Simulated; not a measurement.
# Run report: TiO, single-point calculation

System: TiO (P-62m, 6 atoms in the cell).
Method: DFT PBE+U, scalar-relativistic, plane waves, PAW, PAW set soft_1, Ueff = 4 eV on Ti d, no spin polarisation.

The structure derives from a Materials Project entry. Figures and captions count atoms from 1; the log counts them from 0 in places.

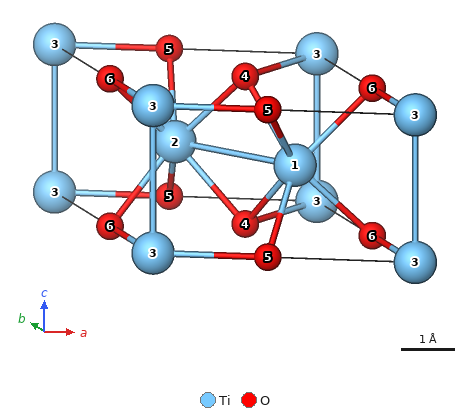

Fig. 1: The structure (ball-and-stick view of the cell of the calculation, seen slightly off an axis; atoms are numbered from 1 in the order of the input).

### Input
```yaml
crystal:
  lattice:
    - [5.0644955631, 0.0, 0.0]
    - [-2.5322477816, 4.385981815, 0.0]
    - [0.0, 0.0, 2.9100625866]
  atoms:
    - { symbol: Ti, position: [0.6666666667, 0.3333333333, 0.5] }
    - { symbol: Ti, position: [0.3333333333, 0.6666666667, 0.5] }
    - { symbol: Ti, position: [0.0, 0.0, 0.0] }
    - { symbol: O, position: [0.5626213161, 0.5626213161, 0.0] }
    - { symbol: O, position: [0.4373786839, 0.0, 0.0] }
    - { symbol: O, position: [0.0, 0.4373786839, 0.0] }
basis:
  ecutwfc: 520.0
kpoints:
  mp_grid: { grid: [9, 9, 14] }
hamiltonian:
  xc: pbe
  pseudopotentials: { kind: paw, paw: { folder: soft_1 } }
  hubbard: { sites: [{ species: Ti, l: d, u_eff: 4.0 }] }
scf:
  occupations: { method: gaussian, width: 0.15 }
output:
  forces: true
  stress: true
  eigenvalues: true
  write_density: true
  write_potential: true
  elf: true
  volumetric_format: npy
```

Machine: 4 threads of Arm Neoverse V1, 24 GiB of memory available, shared host.

Launch command:
```bash
dft run input.yaml --threads 4 --pin off --max-ram 8192MiB --backend cpu --events-out ev --progress --plain --runs-dir out
```

### Log
```
Ti: projections on atomic orbitals take those of the free atom [Ne] 3s2 3p6 3d2 4s2, of charge +0.00 (hamiltonian.pseudopotentials.projection_atoms); the dataset's partial waves leave at most 4.5e-7 of an orbital's norm unspanned inside its sphere
O: projections on atomic orbitals take those of the free atom [He] 2s2 2p4, of charge +0.00 (hamiltonian.pseudopotentials.projection_atoms); the dataset's partial waves leave at most 1.9e-8 of an orbital's norm unspanned inside its sphere
Engine: dft, aarch64-unknown-linux-gnu
Pseudopotentials: kind: paw
Pseudopotential: Ti, paw, valence charge 12, recommended cutoff 420 eV (normal), [file]
Pseudopotential: O, paw, valence charge 6, recommended cutoff 420 eV (normal), [file]
Functional definition: PBE
  parameter kappa = 0.804
  parameter beta = 0.06672455060314922
  exchange = pbe_x(kappa = kappa, mu = beta*pi^2/3)
  correlation = pbe_c(beta = beta)
Crystal: 6 atoms, lattice volume = 64.641 Å³
Basis set: ecut = 520 eV, 1763 PW (Γ), exchange–correlation on 80×80×48 points (8 copies of the dense FFT grid, shifted against one another)
Bands: 33, of which v1, the nominal top of the filled ones, is band 27 counted from 1 (26 counted from 0)
Symmetry: 12 space group operations
Space group: P-62m (ITA 189), of the structure as read, at distance tolerance 4.0e-5 Å
k-points: 96 of 1134 (time reversal used)
Non-local potential: Ti, projectors of the file, l = 0: 3, l = 1: 2, l = 2: 3, l = 3: 1
Non-local potential: O, projectors of the file, l = 0: 2, l = 1: 2, l = 2: 1
PAW form: soft (Blöchl's): semilocal exchange-correlation on the pseudo side does not see the compensation charge
PAW one-centre angular grid: Ti, 590 points (default); XC on 64 Gauss nodes
PAW one-centre angular grid: O, 110 points (default); XC on 64 Gauss nodes
Initial density: superposition of atomic densities (chi_scale 0.1, normalization cell, long waves of neutral atoms under a Hubbard term (reshape's long-wave potential 0.03 eV rms, cloud 2.26 Å wide))
Initial wavefunctions: pseudopotential atomic-orbital guess
Functional: x = pbe(κ = 0.804, μ = 0.2195149727645171), c = pbe(β = 0.06672455060314922)
SCF iter   1: F=—  HF=-9197.556839 eV  |F-HF|=—  |Δ(HF+E_count)|=         —  Δρ=1.10e-1  dr2=1.61e1  ethr=3.10e-3  ⟨swp⟩=4.8  Hψ=10486  notcnv=0
preconditioner: auto → Kerker (q_TF=auto, 2.648 Å⁻¹)  [metal: Δε(μ)=0.039 eV  Ē_g=9.122 eV  σ=0.150 eV  W_gap=0.14  n_scr=26 (ndim 8)  ℏωp=25.3 eV  f_vac=0.000  D(μ)=0.83/eV (n_scr^D=6)]
SCF iter   2: F=—  HF=-9197.301687 eV  |F-HF|=—  |Δ(HF+E_count)|=   2.55e-1  Δρ=7.93e-2  dr2=4.90e0  ethr=3.10e-3  ⟨swp⟩=3.6  Hψ=7361  notcnv=0  defer=33
SCF iter   3: F=—  HF=-9196.989978 eV  |F-HF|=—  |Δ(HF+E_count)|=   3.12e-1  Δρ=2.71e-2  dr2=4.75e-1  ethr=3.10e-3  ⟨swp⟩=2.7  Hψ=6255  notcnv=0  defer=50
SCF iter   4: F=—  HF=-9197.164814 eV  |F-HF|=—  |Δ(HF+E_count)|=   1.75e-1  Δρ=2.25e-2  dr2=3.39e-1  ethr=8.79e-4  ⟨swp⟩=3.3  Hψ=6920  notcnv=0  defer=56
SCF iter   5: F=—  HF=-9197.105384 eV  |F-HF|=—  |Δ(HF+E_count)|=   5.94e-2  Δρ=7.16e-3  dr2=3.36e-2  ethr=6.28e-4  ⟨swp⟩=2.9  Hψ=5408  notcnv=0  defer=67
SCF iter   6: F=—  HF=-9197.108954 eV  |F-HF|=—  |Δ(HF+E_count)|=   3.57e-3  Δρ=6.28e-3  dr2=3.78e-2  ethr=6.22e-5  ⟨swp⟩=2.1  Hψ=6127  notcnv=0  defer=69
SCF iter   7: F=—  HF=-9197.106056 eV  |F-HF|=—  |Δ(HF+E_count)|=   2.90e-3  Δρ=3.18e-3  dr2=9.15e-3  ethr=6.22e-5  ⟨swp⟩=2.0  Hψ=3596  notcnv=0  defer=69
SCF iter   8: F=—  HF=-9197.105043 eV  |F-HF|=—  |Δ(HF+E_count)|=   1.01e-3  Δρ=9.63e-4  dr2=7.84e-4  ethr=1.70e-5  ⟨swp⟩=2.0  Hψ=3387  notcnv=0  defer=69
SCF iter   9: F=—  HF=-9197.104895 eV  |F-HF|=—  |Δ(HF+E_count)|=   1.48e-4  Δρ=3.41e-4  dr2=8.87e-5  ethr=1.45e-6  ⟨swp⟩=2.0  Hψ=3785  notcnv=0  defer=69
SCF iter  10: F=—  HF=-9197.104889 eV  |F-HF|=—  |Δ(HF+E_count)|=   5.35e-6  Δρ=3.53e-5  dr2=8.52e-7  ethr=1.64e-7  ⟨swp⟩=2.0  Hψ=4713  notcnv=0  defer=68
SCF iter  11: F=-9197.104889 eV  HF=-9197.104889 eV  |F-HF|=9.22e-9  |Δ(HF+E_count)|=   5.80e-8  Δρ=6.04e-6  dr2=2.54e-8  ethr=1.85e-10  ⟨swp⟩=12.1  Hψ=23086  notcnv=0
SCF 1 converged in 11 iterations: F = -9197.104889 eV  dr2 = 2.54e-8
  Residual-converged pass: ⟨swp⟩=1.0  Hψ=3556  notcnv=0  max |occ|·‖R‖ = 7.1e-9 eV (tolerance 1.0e-8 eV)  dr2=2.54e-8  dr2_onsite=2.26e-9  max |Δocc| = 1.4e-11
  greatest PAW one-centre occupation: 0.999 electrons in one spin orbital (limit 2), on the Ti atom at site 1 (counted from 0), in its partial waves of l = 0
```

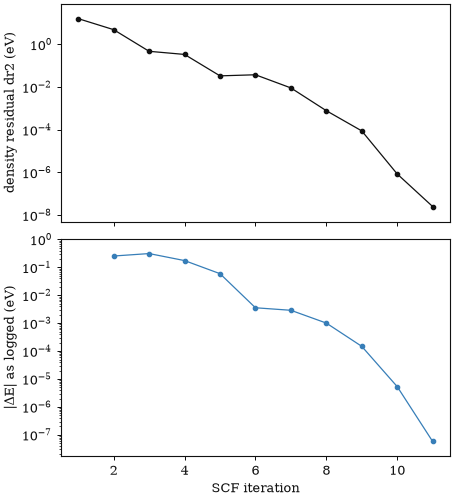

Fig. 2: Convergence of the self-consistent field: density residual dr2 and size of the energy change against the SCF iteration. The residual falls almost steadily, with no more than small rises.

```
SCF converged after 11 iterations
Free energy (F): -9197.104889 eV
Harris-Foulkes:  -9197.104889 eV  (|F-HF|=9.22e-9)
Internal energy: -9197.097711 eV  (E = F + TS)
E sigma→0 (E₀):  -9197.101300 eV
Entropy (-TS):   -0.007178 eV (-1.196 meV/atom)
Fermi energy:    15.403628 eV
--- Per-component energies (eV) ---
  E_band       = -404.699709
  E_kinetic    = 1347.619211
  E_local      = -3287.902133  (includes V_loc(G=0)·N_el)
  E_nonlocal   = 336.230601
  E_hartree    = 1275.779762
  E_xc         = -565.292422
  E_vxc        = -713.494546  (∫ρ·V_xc dr)
  E_hubbard    = 11.127092  (on-site DFT+U / exact-exchange correction)
  E_vhub       = 6.390008  (the Hubbard potential's part of the band-sum identity)
  E_paw        = -3611.450063  (= ΣΔE_a)
  E_vpaw       = -645.106477  (= ΣTr[D̂ρ^β])
  E_aug_tail   = 0.000531  (compensation charges beyond the density's cutoff)
  E_ewald      = -4703.210290
  E_smearing   = -0.007178  (= −TS)
  E_closure    = -0.000000  (closes the sum)
  Σ components = -9197.104889   (vs F -9197.104889, Δ=0.00e0)
--- Forces (eV/Å), atoms counted from 1 ---
  atom   1  Ti     0.00000000     0.00000000     0.00000000
  atom   2  Ti    -0.00000000     0.00000000     0.00000000
  atom   3  Ti     0.00000000     0.00000000     0.00000000
  atom   4  O      0.76874332     1.33150249     0.00000000
  atom   5  O     -1.53748664    -0.00000000    -0.00000000
  atom   6  O      0.76874332    -1.33150249     0.00000000
  max |Σ_I F_I| component: 3.33e-16 eV/Å
--- Stress (GPa, compression-positive) ---
       -1.683777       0.000000       0.000000
        0.000000      -1.683777      -0.000000
        0.000000      -0.000000       0.915493
  P = ⅓ Tr σ = -0.8174 GPa (-8.174 kbar)
--- Band table (eV; the first three rows and the last of 96) ---
  k-point 0: bands = ["-43.6609", "-43.5946", "-43.1706", "-20.1150", "-20.1150", "-19.8478", "-19.8478", "-19.6748", "-19.5912", "-19.5786", "-19.5786", "-18.8145", "-6.3428", "-4.6801", "-4.6801", "5.9510", "7.8417", "7.8417", "9.0909", "9.0909", "10.0037", "10.0832", "10.5945", "10.5945", "11.9913", "14.4286", "15.2347", "15.2347", "16.2600", "16.2600", "16.3907", "16.3907", "16.7034"]
  k-point 1: bands = ["-43.6585", "-43.5926", "-43.1690", "-20.1097", "-20.1097", "-19.8437", "-19.8437", "-19.7021", "-19.6123", "-19.5783", "-19.5783", "-18.8310", "-6.2901", "-4.6867", "-4.6867", "6.0407", "7.8399", "7.8399", "9.0387", "9.0387", "9.6850", "10.1596", "10.5563", "10.5563", "12.2405", "14.5420", "15.1997", "15.1997", "16.2513", "16.2513", "16.4280", "16.4280", "16.7281"]
  k-point 2: bands = ["-43.6518", "-43.5868", "-43.1645", "-20.0948", "-20.0948", "-19.8319", "-19.8319", "-19.7777", "-19.6711", "-19.5776", "-19.5776", "-18.8770", "-6.1412", "-4.7059", "-4.7059", "6.2962", "7.8283", "7.8283", "8.9007", "8.9007", "9.0628", "10.2655", "10.4668", "10.4668", "12.7988", "14.8726", "15.0650", "15.0650", "16.1866", "16.1866", "16.5302", "16.5302", "16.7824"]
  k-point 95: bands = ["-43.5787", "-43.5787", "-43.1296", "-20.1155", "-20.1155", "-20.0428", "-19.8845", "-19.8845", "-19.7312", "-19.5683", "-19.5683", "-19.1353", "-4.9645", "-4.9645", "-4.9013", "7.3996", "7.3996", "7.9929", "7.9929", "8.1161", "8.3593", "9.1239", "10.1993", "10.1993", "14.0041", "14.1764", "14.1764", "16.3608", "16.3608", "16.9124", "17.1896", "17.1896", "17.3013"]
Occupation matrices written to [file]
```

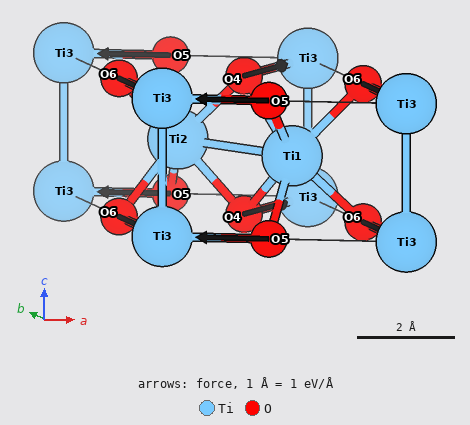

Fig. 3: Forces on the atoms as black arrows (ball-and-stick view of the cell of the calculation, seen slightly off an axis; atoms are numbered from 1 in the order of the input). The largest act on all 3 O atoms (1.54 eV/Å). The geometry is not a stationary point of this energy.

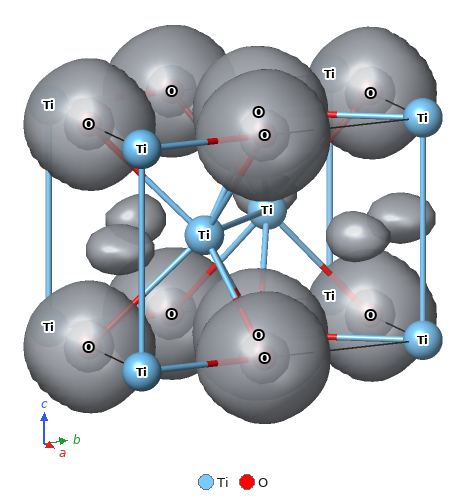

Fig. 4: Isosurface of the electron localisation function at 0.65 (grey), seen slightly off an axis. Only the valence region is drawn (cores and ρ < 0.01 e/Å³ removed). Sticks mark near contacts. The outline is the cell set on symmetry axes. Along the contacts the grid gives the following. Ti–O (2.09 Å): the ELF is about 0.15 at the midpoint; no shared pair; the contact is polar. Ti–Ti (2.91 Å): the ELF is about 0.10 at the midpoint (no shared electron pair). In a PAW calculation such maps are meaningful between the atoms, not at the nuclei.

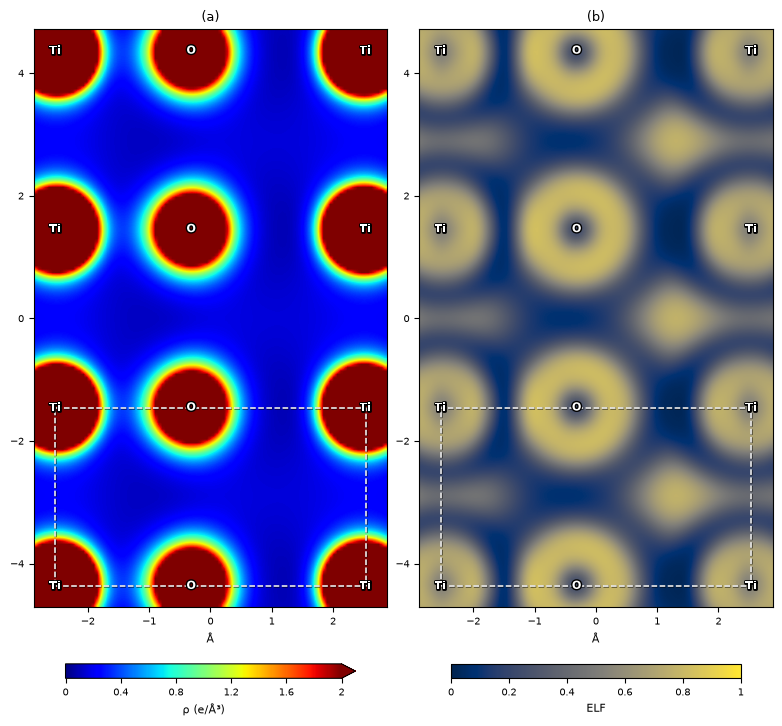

Fig. 5: (a) valence electron density; (b) electron localisation function on the (100) plane of the conventional cell. Ti–Ti (2.91 Å): the density is about 0.23 e/Å³ at the midpoint; the ELF is about 0.40 at the midpoint; no shared electron pair. Ti–O (2.22 Å): ρ at the midpoint is about 0.37 e/Å³; the ELF is about 0.15 at the midpoint; no shared pair; the contact is polar. Away from the nuclei the density in this plane falls to 0.1 e/Å³ at its lowest.  The strong features right at Ti lie inside the PAW spheres (semicore, d or f shells) and say nothing about bonding.

### Key numbers

- outcome: converged
- space group (tolerance 0.01 Å): P-62m (189)
- electrons treated: 54
- free energy: −9197.1049 eV
- Fermi energy: 15.404 eV
- gap on the k-point mesh: none (metallic)
- pressure: −0.82 GPa
- largest force (length of the vector): 1.537 eV/Å
- wall time: 14 s (CPU time 56 s)
- peak memory: 0.66 GiB
